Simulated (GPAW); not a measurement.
# Quasiparticle gap of BeTe (P6_3mc) in GPAW

Wanted: ground state, empty states, screening and self-energy for BeTe (P6_3mc).

Method: LDA and many-body steps on it, plane waves, in GPAW 26.7.0.

## (1) Starting point

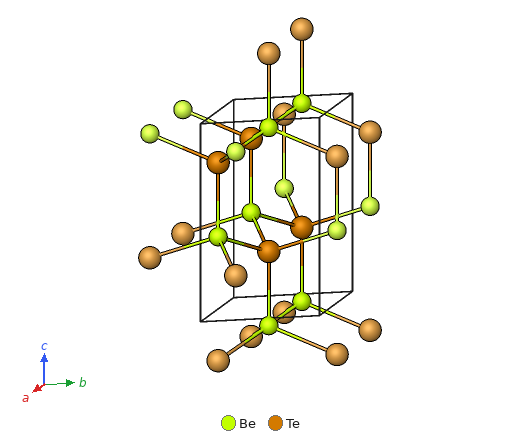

The cell as given, slightly off an axis (beryllium green, tellurium orange). 2×1×1 cells are drawn. Some periodic images of atoms are drawn too.

The cell and positions are those that the Materials Project relaxed with its own functionals (PBE, PBE+U or r2SCAN), kept fixed. This is not the form that BeTe usually takes at ambient conditions. Spin-orbit coupling is left out unless a step names it.

## (2) Ground state

This step: GPAW 26.7.0; DFT, LDA, plane waves, PAW.

The ground-state density comes first.

File run.py:

```python
import json
import numpy as np
from gpaw.mpi import world
from ase import Atoms
from gpaw import GPAW, PW, FermiDirac

atoms = Atoms(['Be', 'Be', 'Te', 'Te'],
    cell=[[3.9966375506, 0.0000000000, 0.0000000000],
      [-1.9983187753, 3.4611896486, 0.0000000000],
      [0.0000000000, 0.0000000000, 6.5867710000]],
    scaled_positions=[[0.6666666667, 0.3333333333, 0.5004330000],
      [0.3333333333, 0.6666666667, 0.0004330000],
      [0.6666666667, 0.3333333333, 0.8745680000],
      [0.3333333333, 0.6666666667, 0.3745680000]],
    pbc=(True, True, True))
calc = GPAW(mode=PW(600),
    xc='LDA',
    kpts={'size': (6, 6, 4), 'gamma': True},
    occupations=FermiDirac(0.001),
    nbands=-8,
    convergence={'density': 1e-6, 'bands': -3},
    maxiter=100,
    txt='gs.txt')
atoms.calc = calc
res = {'energy': atoms.get_potential_energy()}
kpts = calc.get_ibz_k_points()
res['kpts'] = kpts
res['eigenvalues'] = [calc.get_eigenvalues(kpt=k) for k in range(len(kpts))]
res['n_electrons'] = calc.get_number_of_electrons()
calc.write('gs.gpw')

if world.rank == 0:
    with open('result.json', 'w') as f:
        json.dump(res, f, default=lambda x: x.tolist())
```

Started as:

```sh
$ mpirun -n 4 gpaw python run.py
```

Numbers of over 12 decimals in the logs are rounded to 6 here.

The program printed:

```text
__  _  _
 | _ |_)|_||  |
 |__||  | ||/\| - 26.7.0

Input parameters:
  mode=PW(ecut=600.0),
  convergence={'density': 1e-06, 'bands': -3},
  kpts=MonkhorstPack(size=(6, 6, 4), gamma=True),
  maxiter=100,
  nbands=-8,
  occupations=Occupations(name='fermi-dirac', width=0.001, fixmagmom=False),
  xc=XC(name='LDA')
  [... matrices ...]
Diagonalizing LCAO Hamiltonian
Converting LCAO to pw mode

            Te

            Be
        Te

        Be

Atoms  # Å, Bohr magnetons
|   | symbol |         x |        y |        z |    initial magnetic moments |
| 0 |     Be |  1.998319 | 1.153730 | 3.296238 | ( 0.0000,  0.0000,  0.0000) |
| 1 |     Be | -0.000000 | 2.307460 | 0.002852 | ( 0.0000,  0.0000,  0.0000) |
| 2 |     Te |  1.998319 | 1.153730 | 5.760579 | ( 0.0000,  0.0000,  0.0000) |
| 3 |     Te | -0.000000 | 2.307460 | 2.467194 | ( 0.0000,  0.0000,  0.0000) |

Unit cell  # Å
| periodic |         x |        y |        z |  lengths |     angles |
|      yes |  3.996638 | 0.000000 | 0.000000 | 3.996638 |  90.000000 |
|      yes | -1.998319 | 3.461190 | 0.000000 | 3.996638 |  90.000000 |
|      yes |  0.000000 | 0.000000 | 6.586771 | 6.586771 | 120.000000 |

Number of symmetries: 6
Symmetry operations  # r_c * U_cc + t_c -> r_c
|   | kind |            matrix            |
| 0 |  σ   |  1, 1, 0,  0,-1, 0,  0, 0, 1 |
| 1 |  E   |  1, 0, 0,  0, 1, 0,  0, 0, 1 |
| 2 |  C3  |  0, 1, 0, -1,-1, 0,  0, 0, 1 |
| 3 |  σ   |  0,-1, 0, -1, 0, 0,  0, 0, 1 |
| 4 |  σ   | -1, 0, 0,  1, 1, 0,  0, 0, 1 |
| 5 |  C3  | -1,-1, 0,  1, 0, 0,  0, 0, 1 |

BZ-sampling:
  Number of BZ points: 144
  Number of IBZ points: 24

  Monkhorst-Pack size: [6, 6, 4]
  Monkhorst-Pack shift: [0.083333, 0.083333, 0.125]

K-points  # in reciprocal-cell coordinates
|     |                                coordinates |     weight |
|   0 | (  0.00000000,   0.00000000,   0.00000000) | 0.00694444 |
|   1 | (  0.00000000,   0.00000000,   0.25000000) | 0.01388889 |
|   2 | (  0.00000000,   0.00000000,   0.50000000) | 0.00694444 |
|   3 | (  0.16666667,   0.00000000,  -0.25000000) | 0.04166667 |
|   4 | (  0.16666667,   0.00000000,   0.00000000) | 0.04166667 |
|   5 | (  0.16666667,   0.00000000,   0.25000000) | 0.04166667 |
|   6 | (  0.16666667,   0.00000000,   0.50000000) | 0.04166667 |
|   7 | (  0.33333333,  -0.16666667,   0.00000000) | 0.04166667 |
|   8 | (  0.33333333,  -0.16666667,   0.25000000) | 0.08333333 |
|   9 | (  0.33333333,  -0.16666667,   0.50000000) | 0.04166667 |
| ... |                                            |            |
|  23 | (  0.50000000,   0.50000000,   0.50000000) | 0.02083333 |

Plane wave coefficients: 3066
Cutoff: 600.0 eV

Spin-components: 1 (collinear spins)
Bands:           16
Projectors:      16
Spin-degeneracy: 2
Datatype:        complex128

  Storage: CPU
  Wave functions: 18_561_024 bytes (4_640_256 per core)
  Projectors: 24_361_344 bytes (6_090_336 per core)
  [... matrices ...]
Parallelization:
  kpt:    4
  domain: 1
  band:   1

Density:
  Valence electrons: 16.0
  Components: 1
  Grid points: [24 24 40]
  Charge: 0.0  # |e|

Potential:
  Grid points: [24 24 40]

species:
  Be:
    name:    Beryllium
    Z:       4.0
    valence: 2
    core:    2
    charge:  0.0  # [|e|]
    compensation charges:
      type: gauss
      rc: 0.25  # [Å]
      lmax: 2
    cutoffs:
      filter: 1.42  # [Å]
      core: 1.84  # [Å]
    projectors
    | kind |    occ | energy [eV] | rcut [Å] |
    |   2s |  2.000 |      -5.600 |    0.794 |
    |   2p |  0.000 |      -2.099 |    0.794 |
    |    s |        |      21.612 |    0.794 |

    Using partial waves for Be as LCAO basis

  Te:
    name:    Tellurium
    Z:       52.0
    valence: 6
    core:    46
    charge:  0.0  # [|e|]
    compensation charges:
      type: gauss
      rc: 0.36  # [Å]
      lmax: 2
    cutoffs:
      filter: 2.09  # [Å]
      core: 3.17  # [Å]
    projectors
    | kind |    occ | energy [eV] | rcut [Å] |
    |   5s |  2.000 |     -15.337 |    1.180 |
    |   5p |  4.000 |      -6.113 |    1.196 |
    |    s |        |      11.875 |    1.180 |
    |    p |        |      21.098 |    1.196 |
    |    d |        |       0.000 |    1.238 |

    Using partial waves for Te as LCAO basis

Reference energy: -370061.369179  # eV

eigensolver:
  PPCG
  Converge bands: -3
  niter=2

density mixing:
  MSR1-Mixer
  Pratt-step length: 0.05
  Maximum mixing coefficient: 0.75
  Old densities: 10
  SVD Regularization: 0.005
  Good broyden scale: 1.0
  Trust region scale: 1.0
  Backstep threshold: 4.0
  History deletion threshold: 6.0
  Fourier metric: weight=20.0, sigma=0.015

occupation numbers:
  Fermi-Dirac:
    width: 0.0010  # eV

poisson solver:
  ecut: 4800.0  # eV

xc functional:
  name: None

Initialization done in: 0.744 s

convergence criteria:
- Maximum integral of absolute [dens]ity change: 1e-06 electrons / valence electron
- Maximum [total energy] change in last 3 cyles: 0.0005 eV / valence electron
- Maximum integral of absolute [eigenst]ate change: 4e-08 eV^2 / valence electron
maximum number of iterations: 100

SCF iterations
|iter     |     time |      energy | eigst |  dens |
|iter:   1|  |  -17.790714 | +0.63 |       |
|iter:   2|  |  -17.761637 | -1.10 | -0.94 |
|iter:   3|  |  -17.538209 | -1.46 | -0.97 |
|iter:   4|  |  -17.534431 | -2.72 | -1.56 |
|iter:   5|  |  -17.534541c| -4.08 | -2.09 |
|iter:   6|  |  -17.534544c| -5.20 | -2.71 |
|iter:   7|  |  -17.534545c| -6.50 | -3.57 |
|iter:   8|  |  -17.534545c| -7.30 | -4.18 |
|iter:   9|  |  -17.534545c| -7.92c| -5.29 |
|iter:  10|  |  -17.534545c| -8.39c| -5.85 |
|iter:  11|  |  -17.534545c| -8.96c| -6.61c|

Converged in 11 steps
SCF loop duration: 4.008 s (0.364 s/step)
Energy contributions relative to reference atoms: (reference = -370061.369179)
  [... matrices ...]
Energy contributions:
  Kinetic:          25.735233
  Coulomb:         -23.996798
  Zero:              0.247353
  External:          0.000000
  Xc:              -19.520333
  Entropy:          -0.000000
  Spinorbit:         0.000000
  ----------------------------
  Free energy:     -17.534545
  Extrapolated:    -17.534545

dipole moment: (-0.000065, -0.000113, -0.928478)  # |e|*Ang

Fermi level: 6.022
Eigenvalues  # (at kpt = [0.000, 0.000, 0.000])
| band index |      eig [eV] | occ [0-2] |
|          0 |        -7.690 |     2.000 |
|          1 |        -6.434 |     2.000 |
|          2 |        -0.891 |     2.000 |
|          3 |         3.407 |     2.000 |
|          4 |         3.407 |     2.000 |
|          5 |         4.446 |     2.000 |
|          6 |         4.608 |     2.000 |
|          7 |         4.608 |     2.000 |
|          8 |         7.302 |     0.000 |
|          9 |         8.000 |     0.000 |
|         10 |         8.010 |     0.000 |
|         11 |         8.010 |     0.000 |
|         12 |         8.531 |     0.000 |
|         13 |         9.884 |     0.000 |
|         14 |         9.884 |     0.000 |
|         15 |        12.468 |     0.000 |

Gap: 2.199 eV
Transition (v -> c):
  (s=0, k=0, n=7, [0.00, 0.00, 0.00]) -> (s=0, k=21, n=8, [0.50, 0.50, 0.00])
Direct/indirect transitions are different
Direct gap: 2.694 eV
Transition at: (s=0, k=0, n=7, [0.00, 0.00, 0.00])
# Writing to gs.gpw (mode='')
  [... matrices ...]
```

It took 6.3 s on 4 MPI ranks of Arm Neoverse V2, shared host; peak memory 0.71 GiB.

This step gave:

```yaml
total_energy: -17.53 eV
gap: 2.199 eV
k_of_the_valence_top: 0, 0, 0
k_of_the_conduction_bottom: 0.5, 0.5, 0
least_direct_gap: 2.694 eV
```

The gap is indirect, with the least direct gap 0.49 eV higher.

## (3) Empty states on the mesh, 3×3×2 mesh, 158 bands

The sums over transitions need many empty states on a uniform mesh; this step solves for them.

File run.py:

```python
import json
import numpy as np
from gpaw.mpi import world
from gpaw import GPAW

calc = GPAW('gs.gpw').fixed_density(kpts={'size': (3, 3, 2), 'gamma': True},
    nbands=184,
    convergence={'bands': 158},
    txt='nscf.txt')
calc.write('full.gpw', mode='all')
res = {}
kpts = calc.get_ibz_k_points()
res['kpts'] = kpts
res['eigenvalues'] = [calc.get_eigenvalues(kpt=k) for k in range(len(kpts))]
res['n_electrons'] = calc.get_number_of_electrons()

if world.rank == 0:
    with open('result.json', 'w') as f:
        json.dump(res, f, default=lambda x: x.tolist())
```

Started as:

```sh
$ mpirun -n 4 gpaw python run.py
```

The program printed:

```text
Diagonalizing LCAO Hamiltonian
Converting LCAO to pw mode
convergence criteria:
- Maximum integral of absolute [eigenst]ate change: 4e-08 eV^2 / valence electron
maximum number of iterations: 100

SCF iterations
|iter     |     time |      energy | eigst |  dens |
|iter:   1|  |             | +4.61 |       |
|iter:   2|  |             | +3.43 |       |
|iter:   3|  |             | +2.36 |       |
[...]
|iter:  14|  |             | -6.75 |       |
|iter:  15|  |             | -7.17 |       |
|iter:  16|  |             | -7.46c|       |
SCF steps: 16
  __  _  _
 | _ |_)|_||  |
 |__||  | ||/\| - 26.7.0

Input parameters:
  mode=PW(ecut=600.0),
  convergence={'bands': 158},
  gpts=array([24, 24, 40]),
  kpts=MonkhorstPack(size=(3, 3, 2), gamma=True),
  maxiter=100,
  nbands=184,
  occupations=Occupations(name='fermi-dirac', width=0.001, fixmagmom=False),
  parallel={},
  xc=XC(name='LDA')
# Writing to full.gpw (mode='all')
  [... matrices ...]

timing:  # [seconds]
  Total: 0.052  # ━━━━━━━━━━━━━━━━━━━━━━━━━━━━━━━━━━━━━━━━━━━━━━━━━━━━━━━━━━━
```

Wall time 30 s (4 MPI ranks); peak memory 0.77 GiB; 2 min of CPU time.

This step gave:

```yaml
gap: 2.310 eV
k_of_the_valence_top: 0, 0, 0
k_of_the_conduction_bottom: 0.3333, 0.3333, 0
least_direct_gap: 2.694 eV
k_points_computed: 6
lowest_point_of_the_top_converged_band_above_the_valence_top: 70.6532 eV
```

On this mesh the gap is 2.310 eV. The earlier step found 2.199 eV, so this mesh misses an edge.

## (4) Screening and self-energy, 3×3×2 mesh, 148 bands, screening to 80 eV

G0W0 replaces the xc potential by the self-energy, built once from these orbitals. Only a window of levels is corrected, while the sums run over the empty bands that the input names.

This step: G0W0 on LDA, plane waves, PAW.

File run.py:

```python
import json
import numpy as np
from gpaw.mpi import world
from gpaw.response.g0w0 import G0W0

gw = G0W0('full.gpw',
    filename='gw',
    kpts=[0, 4],
    bands=(6, 10),
    ecut=80,
    nbands=148,
    integrate_gamma='WS',
    ppa=True)
gw.calculate()
res = {mode: {k: v for k, v in r.items() if k != 'sigma_eskwn'}
       for mode, r in gw.all_results.items()}

if world.rank == 0:
    with open('result.json', 'w') as f:
        json.dump(res, f, default=lambda x: x.tolist())
```

Started as:

```sh
$ mpirun -n 4 gpaw python run.py
```

The program printed:

```text
Using integrator: PointIntegrator
FrequencyGridDescriptor(from 0.000+0.000j to 0.000+27.211j eV, 2 points)
Nonperiodic BCs:  [False False False]
Using integrator: PointIntegrator
FrequencyGridDescriptor(from 0.000+0.000j to 0.000+27.211j eV, 2 points)
Nonperiodic BCs:  [False False False]
  ___  _ _ _
 |   || | | |
 | | || | | |
 |__ ||_____|
 |___|

BZ k-points: Symmetries present (total): 6

  [... matrices ...]
18 k-points: 3 x 3 x 2 Monkhorst-Pack grid + [0.000000,0.000000,1/4]
6 k-points in the irreducible part of the Brillouin zone
       k-points in crystal coordinates                weights
   0:     0.00000000    0.00000000    0.00000000          1/18
   1:     0.00000000    0.00000000    0.50000000          1/18
   2:     0.33333333    0.00000000    0.00000000          6/18
   3:     0.33333333    0.00000000    0.50000000          6/18
   4:     0.33333333    0.33333333    0.00000000          2/18
   5:     0.33333333    0.33333333    0.50000000          2/18

Distributing spins, k-points and bands (1 x 2 x 4) over 4 processes
Number of blocks: 1

Quasi particle states:
k-points (IBZ indices): [0, 4]
Band range: (6, 10)
  [... matrices ...]
Computational parameters:
Plane wave cut-off: 80 eV
Number of bands: 148
Coulomb cutoff: None
Broadening: 0.1 eV

fxc modes: GW
Kernel: RPA
Using Godby-Needs plasmon-pole approximation:
  Fitting energy: i*E0, E0 = 1.000 Hartree
Summing all q:

Calculating screened Coulomb potential
No Coulomb truncation
FrequencyGridDescriptor(from 0.000+0.000j to 0.000+27.211j eV, 2 points)
Removing empty qpoint cache files...

Calculating chi0 body with:
    Ground state adapter containing:
    Number of spins: 1
    Number of kpoints: 18
    Number of irreducible kpoints: 6
    Number of completely occupied states: 8
    Number of partially occupied states: 8
    Occupied states memory: 2.8125 M / cpu

    Linear response parametrization:
    q_c: [0.0, 0.0, 0.0]
    Number of frequency points: 2
    Planewave cutoff: 80.0
    Number of bands: 148
    Number of planewaves: 135
    Broadening (eta): 1e-06
    comm.size: 4
    kncomm.size: 4
    blockcomm.size: 1

    Memory estimate of potentially large arrays:
        chi0_wGG: 0.556183 M / cpu
Integrating chi0 body.

Symmetries of q_c:
    Direct symmetries (Uq -> q): 6
    Indirect symmetries (TUq -> q): 6
In total 12 allowed symmetries.

  [... matrices ...]
6 groups of equivalent kpoints. 66.666667% reduction.

Integral kind: response function
Integrating chi0 head and wings.

Symmetries of q_c:
    Direct symmetries (Uq -> q): 6
    Indirect symmetries (TUq -> q): 6
In total 12 allowed symmetries.

  [... matrices ...]
6 groups of equivalent kpoints. 66.666667% reduction.

Integral kind: response function wings

Calculating chi0 body with:
    Ground state adapter containing:
    Number of spins: 1
    Number of kpoints: 18
    Number of irreducible kpoints: 6
    Number of completely occupied states: 8
    Number of partially occupied states: 8
    Occupied states memory: 2.8125 M / cpu

    Linear response parametrization:
[... the further q-points ...]

Results:
f:      Occupation numbers
eps:     KS-eigenvalues [eV]
vxc:     KS vxc [eV]
exx:     Exact exchange [eV]
sigma:   Self-energies [eV]
dsigma:  Self-energy derivatives
Z:       Renormalization factors
qp:      QP-energies [eV]

k-point 0 (0): (0.000, 0.000, 0.000)                GW
band       f     eps     vxc     exx   sigma  dsigma       Z      qp
                                                                   GW
   6   1.000   4.608 -14.817 -16.426   1.331  -0.253   0.798   4.387
   7   1.000   4.608 -14.817 -16.426   1.331  -0.253   0.798   4.387
   8   0.000   7.302 -11.927  -7.118  -4.011  -0.257   0.796   7.937
   9   0.000   8.000 -12.410  -7.440  -4.014  -0.252   0.798   8.764

k-point 1 (4): (0.333, 0.333, 0.000)                GW
band       f     eps     vxc     exx   sigma  dsigma       Z      qp
                                                                   GW
   6   1.000   1.691 -12.455 -14.980   1.913  -0.277   0.783   1.212
   7   1.000   1.770 -12.505 -14.978   1.855  -0.274   0.785   1.285
   8   0.000   6.918  -8.980  -4.897  -3.672  -0.235   0.810   7.251
   9   0.000  10.529 -11.606  -5.527  -4.972  -0.286   0.778  11.389
```

Elapsed: 16 s, on 4 MPI ranks; peak memory 1.1 GiB; 64 s of CPU time.

This step gave:

```
G0W0 gap on the points computed              : 2.863 eV
least direct G0W0 gap on the computed points : 3.549 eV
Z at the valence top                         : 0.7984
Z at the conduction bottom                   : 0.8099
starting gap on the mesh                     : 2.310 eV
k of the valence top                         : 0, 0, 0
k of the conduction bottom                   : 0.3333, 0.3333, 0
```

The gap on the mesh goes from 2.31 eV to 2.86 eV, a correction of +0.55 eV. The start differs from the 2.20 eV found before because the two sample other k points.

Limits: finite bands, cutoff and mesh; no spin-orbit coupling; coarse k mesh. v1 is the top filled band, c1 the lowest empty one. Levels before and after the correction, in eV, zero at the valence-band top of each column:

|  | conduction bottom | valence top |
| --- | --- | --- |
| Kohn-Sham | 2.31 | 0.00 |
| G0W0 | 2.86 | 0.00 |

|  | level | energy (eV) |
| --- | --- | --- |
| Kohn-Sham | Γ v2-v1 | 0.000 |
| Kohn-Sham | Γ c1 | 2.694 |
| Kohn-Sham | Γ c2 | 3.392 |
| Kohn-Sham | (0.333 0.333 0) v2 | -2.918 |
| Kohn-Sham | (0.333 0.333 0) v1 | -2.838 |
| Kohn-Sham | (0.333 0.333 0) c1 | 2.310 |
| Kohn-Sham | (0.333 0.333 0) c2 | 5.921 |
| G0W0 | Γ v2-v1 | 0.000 |
| G0W0 | Γ c1 | 3.549 |
| G0W0 | Γ c2 | 4.376 |
| G0W0 | (0.333 0.333 0) v2 | -3.175 |
| G0W0 | (0.333 0.333 0) v1 | -3.103 |
| G0W0 | (0.333 0.333 0) c1 | 2.863 |
| G0W0 | (0.333 0.333 0) c2 | 7.002 |

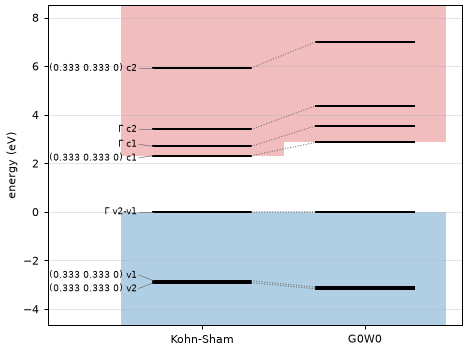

Levels before and after the correction. Shaded: valence and conduction bands.

## (5) Where the time went

Times are wall times on 4 MPI ranks of Arm Neoverse V2, shared host, good to a factor of about two.

| step | time | share | memory (GiB) |
| --- | --- | --- | --- |
| ground state | 6.3 s | 12 % | 0.71 |
| empty states on the mesh | 30 s | 57 % | 0.77 |
| screening and self-energy | 16 s | 31 % | 1.1 |

## (6) Outcome

* LDA gap: 2.20 eV, indirect
* G0W0 gap on the mesh: 2.86 eV
* G0W0 gap over the zone (rigid shift): 2.75 eV
* GW settings: 3×3×2 mesh, 148 bands, screening to 80 eV, Godby-Needs plasmon pole
* known limits: not at the basis limit; no spin-orbit coupling; coarse k mesh

G0W0 moves the gap on the mesh from 2.31 eV to 2.86 eV (+0.55 eV), with Z of 0.80 and 0.81 at the edges. The mesh misses the band edges by 0.11 eV in all; a rigid shift gives 2.75 eV for the zone. Only 2 of the mesh's irreducible points were corrected, so a valley elsewhere could overtake. The dearest step here is «empty states on the mesh». Bands and cutoff are finite, so the gap is not at the basis limit. The miss can reach some tenths of an eV and take either sign; the mesh is an error of its own. These stock PAW sets were not made for GW; the filled d or f shell of Te lies in the frozen core, which bears on start and correction. In the G0W0 run levels were corrected at 2 k points alone, so a gap called «on the mesh» is the least over those, and an edge elsewhere would be missed. A denser mesh or path gives a starting gap of 2.20 eV: the GW mesh misses a band edge, so its gaps are not the fundamental one. The 3×3×2 mesh is coarse for this cell, which bears on the long-range parts of exchange and screening. The many-body steps are scalar-relativistic: spin-orbit coupling is not in them.

[Paths, hosts, dates, memory and timing lines, banners, echoed tables and standing remarks are left out of the program output.]

[Logs are printed without paths, hosts, clocks, repeated set-up lines and the standing remarks that a program may print on its own settings, such as how far it seeks lower states.]

[Runs of the session that timed out or met a known fault of the program may be left out.]

[Hosts, paths, dates, database ids (printed as entryN), source tags and the programs' standing remarks are cut or masked in the printed files.]
